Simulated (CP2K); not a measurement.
```
CELL_PARAMETERS angstrom
2.52210 0.00000 0.00000
-1.26105 2.18420 0.00000
0.00000 0.00000 4.11860
ATOMIC_POSITIONS crystal
C 0.66667 0.33333 0.93750
C 0.33333 0.66667 0.06250
C 0.33333 0.66667 0.43750
C 0.66667 0.33333 0.56250
```

Space group P6₃/mmc.

These are results of Kohn-Sham DFT of a periodic cell, PBEsol, GTH-PBE with UZH-TZVP basis (CP2K 2026.2), not measurements.

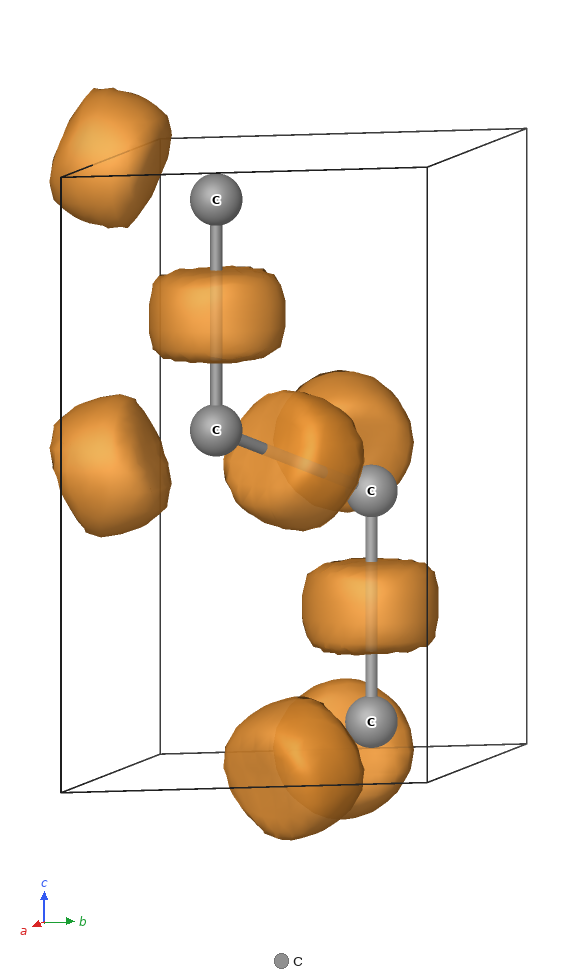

C. Isosurface of the electron localisation function at 0.75 (orange), seen slightly off an axis. Core shells and regions of very low density are left out. Sticks mark near contacts.

Core electrons are replaced by pseudopotentials, and the valence fields are smoothed inside the atomic spheres.

### Where are the electrons localised?

The surface consists of eight regions between bonded C–C atoms (shared pairs), counted in one cell of 4 atoms. Regions shared between cells count once.

Values along the shortest contacts:
C–C (1.54 Å): the ELF peaks at about 0.95 between the atoms; a shared electron pair.

The PBEsol single point behind this (4 atoms in its input) needed 81 s of wall time on one thread of Arm Neoverse V2. Launch command: `OMP_NUM_THREADS=1 cp2k.psmp -i c_scf.inp -o c_scf.out`. The host was shared, so the time is rough.
